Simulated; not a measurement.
**SrAl2H2: a Al atom hops into a vacancy**

One Al atom is taken out of a 2×2×1 supercell of SrAl2H2. How high is the barrier for its neighbour Al3, 2.65 Å away, to move into the hole? The program relaxes both ends, then the band.

All numbers below are computed with an electronic-structure code (DFT PBE, plane waves, PAW, scalar-relativistic, no spin polarisation).

**1. The starting structure**

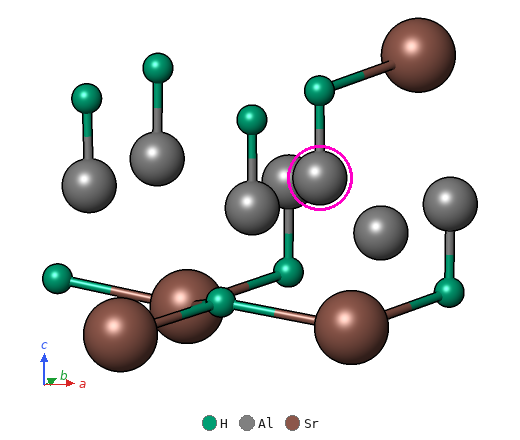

The starting structure, seen slightly off an axis (hydrogen teal, aluminium grey, strontium brown). Each atom of the cell is drawn once, at one copy chosen for all pictures, so bonds across the cell's faces may be missing. Ringed: Al3.

The empty site lies at (-0.03, 2.67, 2.16) Å, and Al3 starts at (0.00, 5.28, 2.62) Å. All atoms were shaken by about 0.02 Å to break the symmetry.

The coordinates stand in the first input below.

**2. Nudged elastic band**

crystal.atoms is the first end and neb.final_atoms the second, which differs in Al3 alone.

The input, input.yaml:

```yaml
crystal:
  lattice:
    - [4.57794431, 7.92923213, 0.0]
    - [-4.577948, 7.92923427, 0.0]
    - [0.0, 0.0, 4.77633]
  atoms:
    - { symbol: H, position: [0.16829513, 0.16633514, 0.08972593] }
    - { symbol: H, position: [0.33210576, 0.33379385, 0.90297184] }
    - { symbol: Al, position: [0.33325243, 0.33227425, 0.54793265] }
    - { symbol: Sr, position: [0.00061779, -0.00037102, 0.00634464] }
    - { symbol: H, position: [0.16500881, 0.66861917, 0.09361672] }
    - { symbol: H, position: [0.33505149, 0.83260781, 0.90297835] }
    - { symbol: Al, position: [0.1672983, 0.66580145, 0.46195933] }
    - { symbol: Al, position: [0.33610287, 0.83156762, 0.54439561] }
    - { symbol: Sr, position: [-0.00420117, 0.50069629, 0.00269831] }
    - { symbol: H, position: [0.66257778, 0.16709673, 0.10209964] }
    - { symbol: H, position: [0.82771768, 0.33489537, 0.8993372] }
    - { symbol: Al, position: [0.66482097, 0.16786637, 0.4611652] }
    - { symbol: Al, position: [0.83320623, 0.33452814, 0.54416715] }
    - { symbol: Sr, position: [0.50119173, -0.00138752, 0.00784912] }
    - { symbol: H, position: [0.66563848, 0.66737162, 0.09532436] }
    - { symbol: H, position: [0.8350489, 0.8285027, 0.90594751] }
    - { symbol: Al, position: [0.66223158, 0.67166485, 0.46163843] }
    - { symbol: Al, position: [0.83188047, 0.83359618, 0.53520528] }
    - { symbol: Sr, position: [0.49541282, 0.50455437, -0.00205707] }
kpoints:
  mp_grid: { grid: [2, 2, 3] }
magnetization:
  spin_polarized: false
scf:
  occupations: { method: fermi_dirac, width: 0.05 }
hamiltonian:
  pseudopotentials: { kind: paw }
  xc: pbe
basis:
  ecutwfc: 420
neb:
  images: 3
  relax_end_points: true
  climbing: true
  f_tol: 0.1
  max_iterations: 40
  order_check: false
  final_atoms:
    - { symbol: H, position: [0.16829513, 0.16633514, 0.08972593] }
    - { symbol: H, position: [0.33210576, 0.33379385, 0.90297184] }
    - { symbol: Al, position: [0.16451855, 0.17189773, 0.45135073] }
    - { symbol: Sr, position: [0.00061779, -0.00037102, 0.00634464] }
    - { symbol: H, position: [0.16500881, 0.66861917, 0.09361672] }
    - { symbol: H, position: [0.33505149, 0.83260781, 0.90297835] }
    - { symbol: Al, position: [0.1672983, 0.66580145, 0.46195933] }
    - { symbol: Al, position: [0.33610287, 0.83156762, 0.54439561] }
    - { symbol: Sr, position: [-0.00420117, 0.50069629, 0.00269831] }
    - { symbol: H, position: [0.66257778, 0.16709673, 0.10209964] }
    - { symbol: H, position: [0.82771768, 0.33489537, 0.8993372] }
    - { symbol: Al, position: [0.66482097, 0.16786637, 0.4611652] }
    - { symbol: Al, position: [0.83320623, 0.33452814, 0.54416715] }
    - { symbol: Sr, position: [0.50119173, -0.00138752, 0.00784912] }
    - { symbol: H, position: [0.66563848, 0.66737162, 0.09532436] }
    - { symbol: H, position: [0.8350489, 0.8285027, 0.90594751] }
    - { symbol: Al, position: [0.66223158, 0.67166485, 0.46163843] }
    - { symbol: Al, position: [0.83188047, 0.83359618, 0.53520528] }
    - { symbol: Sr, position: [0.49541282, 0.50455437, -0.00205707] }
```

Started as:

```sh
$ dft run input.yaml --threads 4 --pin off --max-ram 8192MiB --backend cpu --events-out ev --progress --plain --runs-dir out
```

The program printed (excerpt; [...] marks lines left out):

```text
Warning: neb: disabling space-group detection — the band's intermediate images generally break the endpoint symmetry, so no spatial operation reduces the k-mesh or symmetrises the density, except that a semilocal band can use its path's symmetry ahead of convergence; time reversal is [...]
Warning: RAYON_NUM_THREADS=4 ignored (pool sized by the plan → 4); use --threads N
[...]
Pseudopotentials: kind: paw
Pseudopotential: H, paw, valence charge 1, recommended cutoff 420 eV (normal), H.paw
Pseudopotential: Al, paw, valence charge 3, recommended cutoff 420 eV (normal), Al.paw
Pseudopotential: Sr, paw, valence charge 10, recommended cutoff 420 eV (normal), Sr.paw
Functional definition: PBE
[...]
parallel-image band execution: 3 concurrent image workers
NEB image 0
Crystal: 19 atoms, lattice volume = 346.758 Å³
Basis set: ecut = 420 eV, 6783 PW (Γ), exchange–correlation on 128×128×64 points (8 copies of the dense FFT grid, shifted against one another)
Bands: 54, of which v1, the nominal top of the filled ones, is band 35 counted from 1 (34 counted from 0)
Symmetry: 1 space group operations
k-points: 8 of 12 (time reversal used)
[...]
SCF iter   1: F=—  HF=-18070.010698 eV  |F-HF|=—  |Δ(HF+E_count)|=         —  Δρ=1.73e-3  dr2=2.49e-2  ethr=1.77e-3  ⟨swp⟩=12.2  Hψ=3098  notcnv=0  defer=28
[...]
NSCF: frozen V_eff on 8 k-points
NEB image 4
[...]
NSCF: frozen V_eff on 8 k-points
NEB end point (image 0): max|allowed force component| = 3.568e-1 eV/Å (the criterion of neb.relax_end_points is 2.000e-2)
NEB end point (image 4): max|allowed force component| = 3.803e-1 eV/Å (the criterion of neb.relax_end_points is 2.000e-2)
NEB image 0, for its relaxation
[...]
NEB image 0, for its relaxation
[...]
NEB image 0, for its relaxation
[...]
NEB image 0, for its relaxation
[...]
NEB image 0, for its relaxation
[...]
NEB image 0
[...]
SCF iter   2: F=—  HF=-18070.255455 eV  |F-HF|=—  |Δ(HF+E_count)|=   3.87e-4  Δρ=2.92e-6  dr2=3.17e-8  ethr=1.42e-10  ⟨swp⟩=3.2  Hψ=1721  notcnv=0
```

**3. The log goes on**

The log, continued (excerpt; [...] marks lines left out):

```text
SCF iter   3: F=-18070.255455 eV  HF=-18070.255455 eV  |F-HF|=3.65e-9  |Δ(HF+E_count)|=   4.07e-9  Δρ=1.95e-6  dr2=1.45e-8  ethr=4.60e-11  ⟨swp⟩=2.0  Hψ=1072  notcnv=0
[...]
NSCF: frozen V_eff on 8 k-points
NEB end point (image 0): relaxed in 28 SCF iterations, 0.245453 eV lower, largest move of an atom 0.345 Å; not tested for a saddle point
NEB image 4, for its relaxation
[...]
NEB image 4, for its relaxation
[...]
NEB image 4, for its relaxation
[...]
NEB image 4, for its relaxation
[...]
NEB image 4, for its relaxation
[...]
NEB image 4
[...]
NSCF: frozen V_eff on 8 k-points
NEB end point (image 4): relaxed in 27 SCF iterations, 0.311491 eV lower, largest move of an atom 0.398 Å; not tested for a saddle point
NEB image 1
[...]
NEB image 2
[...]
NEB image 3
[...]
NEB iter   1: max|band force component| = 4.802e-1 eV/Å  barrier→ = 1.2590 eV  barrier← = 1.2592 eV  CI = image 2  Δτ_max = 0.2000 Å  (41 SCF iters)
[...]
NEB iter   2: max|band force component| = 3.973e-1 eV/Å  barrier→ = 1.0810 eV  barrier← = 1.0812 eV  CI = image 2  Δτ_max = 0.0997 Å  (22 SCF iters)
NEB image 1
[...]
SCF iter   1: F=—  HF=-18069.885411 eV  |F-HF|=—  |Δ(HF+E_count)|=         —  Δρ=3.59e-3  dr2=4.79e-2  ethr=6.84e-5  ⟨swp⟩=4.9  Hψ=2463  notcnv=0  defer=1
```

**4. More of the same log**

Output, continued (excerpt; [...] marks lines left out):

```text
[...]
SCF iter   2: F=—  HF=-18069.877668 eV  |F-HF|=—  |Δ(HF+E_count)|=   7.74e-3  Δρ=1.85e-3  dr2=1.06e-2  ethr=6.84e-5  ⟨swp⟩=1.0  Hψ=441  notcnv=0  defer=1
[...]
NEB image 2
[...]
NEB image 3
[...]
NEB iter   3: max|band force component| = 3.182e-1 eV/Å  barrier→ = 0.9816 eV  barrier← = 0.9819 eV  CI = image 2  Δτ_max = 0.1980 Å  (18 SCF iters)
[...]
NEB iter   7: max|band force component| = 1.413e-1 eV/Å  barrier→ = 0.7946 eV  barrier← = 0.7948 eV  CI = image 2  Δτ_max = 0.0619 Å  (19 SCF iters)
[...]
NEB iter  11: max|band force component| = 3.374e-1 eV/Å  barrier→ = 0.6399 eV  barrier← = 0.6401 eV  CI = image 2  Δτ_max = 0.0645 Å  (23 SCF iters)
[...]
NEB iter  15: max|band force component| = 7.284e-1 eV/Å  barrier→ = 0.5135 eV  barrier← = 0.5137 eV  CI = image 2  Δτ_max = 0.2000 Å  (21 SCF iters)
[...]
NEB iter  19: max|band force component| = 2.919e-1 eV/Å  barrier→ = 0.4556 eV  barrier← = 0.4559 eV  CI = image 2  Δτ_max = 0.1974 Å  (22 SCF iters)
[...]
WARN: NEB end point (image 0): the path dips 0.482582 eV below it before the top, so the barrier from the dip is that much higher. The path crosses a lower well, or the end point is a saddle point, which neb.relax_end_points tests for
WARN: NEB end point (image 4): the path dips 0.478397 eV below it before the top, so the barrier from the dip is that much higher. The path crosses a lower well, or the end point is a saddle point, which neb.relax_end_points tests for
[...]
    - { symbol: H, position: [0.31531588974872105, 0.8634063569979473, 0.8862483426069865] }
    - { symbol: Al, position: [0.1717062553246057, 0.6527519702561615, 0.477591794364342] }
    - { symbol: Al, position: [0.3259270417651632, 0.8479236625495058, 0.5246305994492552] }
    - { symbol: Sr, position: [-0.016106581740746473, 0.5155796095370326, 0.0002955264623529639] }
    - { symbol: H, position: [0.6357953560851708, 0.1842004590047184, 0.11560555818297698] }
    - { symbol: H, position: [0.8618211525809859, 0.31693866375649016, 0.8862501914508786] }
    - { symbol: Al, position: [0.6512111641925181, 0.17334531893327446, 0.4775895693038937] }
    - { symbol: Al, position: [0.8463828602197292, 0.32756636539342426, 0.5246280746681266] }
    - { symbol: Sr, position: [0.5139218745520664, -0.014448652768722758, 0.00029869129468168527] }
    - { symbol: H, position: [0.663451507126836, 0.6651030250114464, 0.11017367372232617] }
    - { symbol: H, position: [0.8342968894296929, 0.8359479679284954, 0.8913130979496587] }
    - { symbol: Al, position: [0.6646050406862758, 0.6662440270579447, 0.47445054605353604] }
    - { symbol: Al, position: [0.833002633166947, 0.8346415238584218, 0.527494489830415] }
    - { symbol: Sr, position: [0.5051456442930703, 0.506744511083416, -0.0073370642761353515] }
```

It took 3.7 min on 4 threads of Arm Neoverse V2, shared host; peak memory 1.2 GiB.

**5. Images and barrier**

Images 0 and 4 are the ends. Energies count from image 0; the path length is the program's own measure over all atoms.

```tsv
image	path (Å)	energy (eV)	Al3 x y z (Å)	band force (eV/Å)
0	0.000	0.0000	-0.01 5.38 2.56	-
1	2.086	-0.4826	-0.01 5.35 2.38	0.073
2*	4.171	0.4522	-0.01 3.96 2.39	0.017
3	6.281	-0.4786	-0.01 2.56 2.40	0.052
4	8.391	-0.0002	-0.01 2.54 2.22	-
```

The star marks the climbing image.

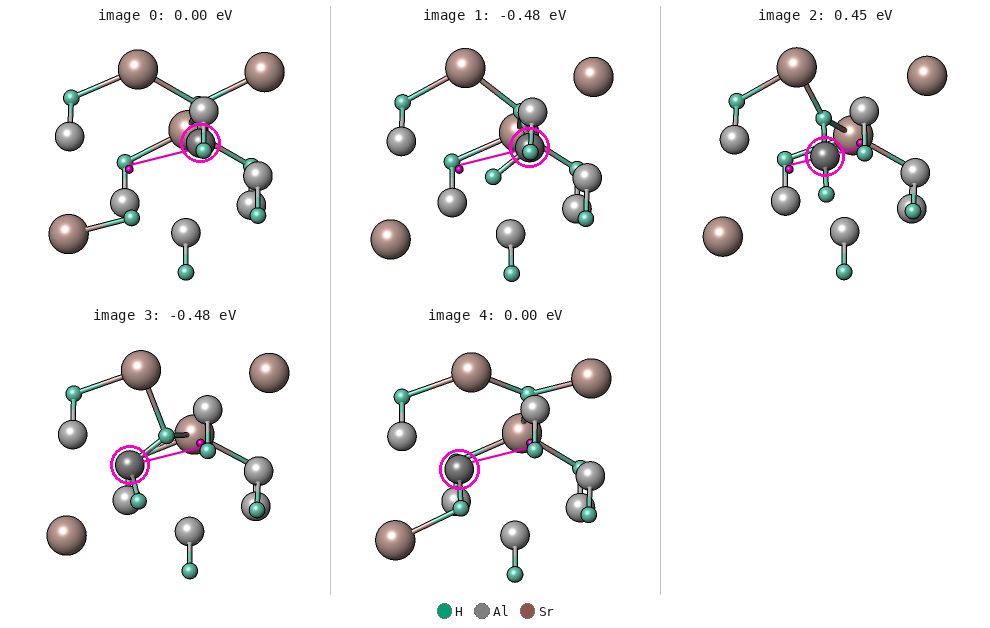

The images of the last band, seen from a free direction. Ringed: Al3. The magenta line is the track of the ringed atom over the whole band, with dots at its ends. Each atom of the cell is drawn once, at one copy chosen for all pictures, so bonds across the cell's faces may be missing; the others are paled. Sticks join atoms closer than a bonding distance in each image.

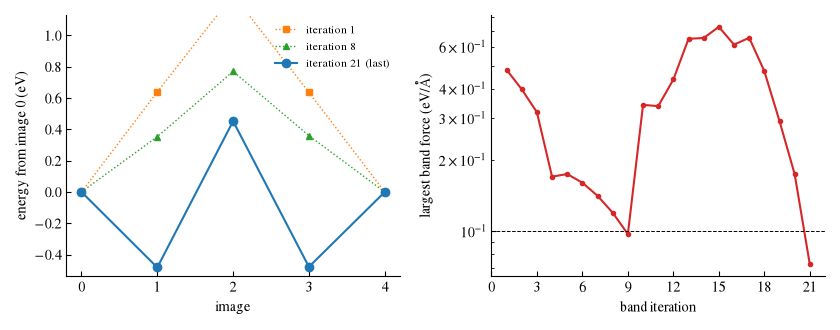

Left: energy of each image for early iterations and the last one (lines only join the points; early values far above the last band run off the scale). Right: the largest band force by iteration, with the threshold dashed.

How the highest energy settled:

```tsv
iteration	highest image above image 0 (eV)	largest band force (eV/Å)
1	1.2590	0.480
3	0.9816	0.318
5	0.8341	0.175
7	0.7946	0.141
9	0.7464	0.097
11	0.6399	0.337
13	0.5746	0.649
15	0.5135	0.728
17	0.4834	0.655
19	0.4556	0.292
21	0.4522	0.073
```

The band as a trajectory file:

```xyz
19
Lattice="4.578 7.929 0.000 -4.578 7.929 0.000 0.000 0.000 4.776" Properties=species:S:1:pos:R:3 pbc="T T T" image=0 dE=0.0000
H    -0.006    2.637    0.085
H    -0.008    5.300    4.270
Al   -0.007    5.379    2.563
Sr   -0.006    0.131    0.087
H    -2.331    6.583    0.490
H    -2.278    9.236    4.270
Al   -2.330    6.583    2.205
Al   -2.210    9.197    2.563
Sr   -2.177    3.890    0.088
H     2.318    6.580    0.490
H     2.264    9.234    4.270
Al    2.317    6.583    2.205
Al    2.197    9.196    2.563
Sr    2.164    3.891    0.087
H    -0.006   10.607    0.489
H    -0.006   13.210    4.370
Al   -0.006   10.606    2.205
Al   -0.006   13.210    2.674
Sr   -0.006    7.923    0.155
19
Lattice="4.578 7.929 0.000 -4.578 7.929 0.000 0.000 0.000 4.776" Properties=species:S:1:pos:R:3 pbc="T T T" image=1 dE=-0.4826
H    -0.007    3.894    1.514
H    -0.007    5.001    4.050
Al   -0.007    5.346    2.381
Sr   -0.007   -0.186   -0.056
H    -2.388    6.474    0.419
H    -2.464    9.200    4.194
Al   -2.354    6.542    2.150
Al   -2.399    9.179    2.469
Sr   -2.312    3.849    0.078
H     2.374    6.474    0.419
H     2.450    9.200    4.194
Al    2.340    6.542    2.150
Al    2.385    9.179    2.469
Sr    2.298    3.849    0.078
H    -0.007   10.439    0.478
H    -0.007   13.041    4.284
Al   -0.007   10.392    2.213
Al   -0.007   13.032    2.566
Sr   -0.007    7.880   -0.042
19
Lattice="4.578 7.929 0.000 -4.578 7.929 0.000 0.000 0.000 4.776" Properties=species:S:1:pos:R:3 pbc="T T T" image=2 dE=0.4522
H    -0.007    4.019    0.724
H    -0.007    3.907    4.056
Al   -0.009    3.961    2.391
Sr   -0.007   -0.101    0.042
H    -2.082    6.502    0.552
H    -2.509    9.346    4.233
Al   -2.202    6.537    2.281
Al   -2.390    9.308    2.506
Sr   -2.434    3.960    0.001
H     2.067    6.502    0.552
H     2.494    9.347    4.233
Al    2.188    6.538    2.281
Al    2.375    9.309    2.506
Sr    2.419    3.960    0.001
H    -0.008   10.534    0.526
H    -0.008   13.244    4.257
Al   -0.008   10.553    2.266
Al   -0.008   13.223    2.519
Sr   -0.007    8.024   -0.035
19
Lattice="4.578 7.929 0.000 -4.578 7.929 0.000 0.000 0.000 4.776" Properties=species:S:1:pos:R:3 pbc="T T T" image=3 dE=-0.4786
H    -0.008    2.908    0.733
H    -0.008    4.021    3.257
Al   -0.008    2.564    2.402
Sr   -0.008    0.049    0.047
H    -2.124    6.643    0.590
H    -2.200    9.368    4.364
Al   -2.196    6.670    2.315
Al   -2.237    9.306    2.634
Sr   -2.305    4.069   -0.075
H     2.108    6.643    0.591
H     2.184    9.368    4.365
Al    2.180    6.670    2.315
Al    2.221    9.306    2.634
Sr    2.289    4.069   -0.075
H    -0.008   10.759    0.506
H    -0.008   13.365    4.309
Al   -0.008   10.747    2.226
Al   -0.008   13.384    2.576
Sr   -0.008    8.110    0.066
19
Lattice="4.578 7.929 0.000 -4.578 7.929 0.000 0.000 0.000 4.776" Properties=species:S:1:pos:R:3 pbc="T T T" image=4 dE=-0.0002
H    -0.009    2.608    0.512
H    -0.008    5.282    4.711
Al   -0.009    2.539    2.221
Sr   -0.008   -0.004   -0.141
H    -2.324    6.620    0.512
H    -2.261    9.268    4.294
Al   -2.383    6.654    2.221
Al   -2.262    9.268    2.579
Sr   -2.182    4.028   -0.082
H     2.306    6.619    0.512
H     2.244    9.267    4.295
Al    2.366    6.653    2.221
Al    2.244    9.267    2.580
Sr    2.165    4.027   -0.081
H    -0.008   10.569    0.410
H    -0.007   13.171    4.294
Al   -0.009   10.569    2.107
Al   -0.008   13.171    2.579
Sr   -0.009    7.792   -0.081
```

**6. What came out**

```
                    quantity                                                                   value
      relaxation of the ends  0.245 eV lower, moves up to 0.34 Å; 0.311 eV lower, moves up to 0.40 Å
            barrier forwards                                                                 0.45 eV
           barrier backwards                                                                 0.45 eV
second end relative to first                                                                0.000 eV
               highest image                                                   2 of 0 to 4, climbing
             band iterations                                                                      21
```

What this shows: Along this path the system climbs 0.45 eV from the first end (17 kT at 300 K). Both ends agree in energy to 1 meV. The band dips to -0.48 eV at image 1, below both ends, so a lower minimum lies on the way, and the climb from that dip is 0.93 eV. The input switches the test of curvatures off, so the top was not shown to be a first-order saddle. In 19 atoms the vacancy feels its images, and neither cell size nor mesh was tested.
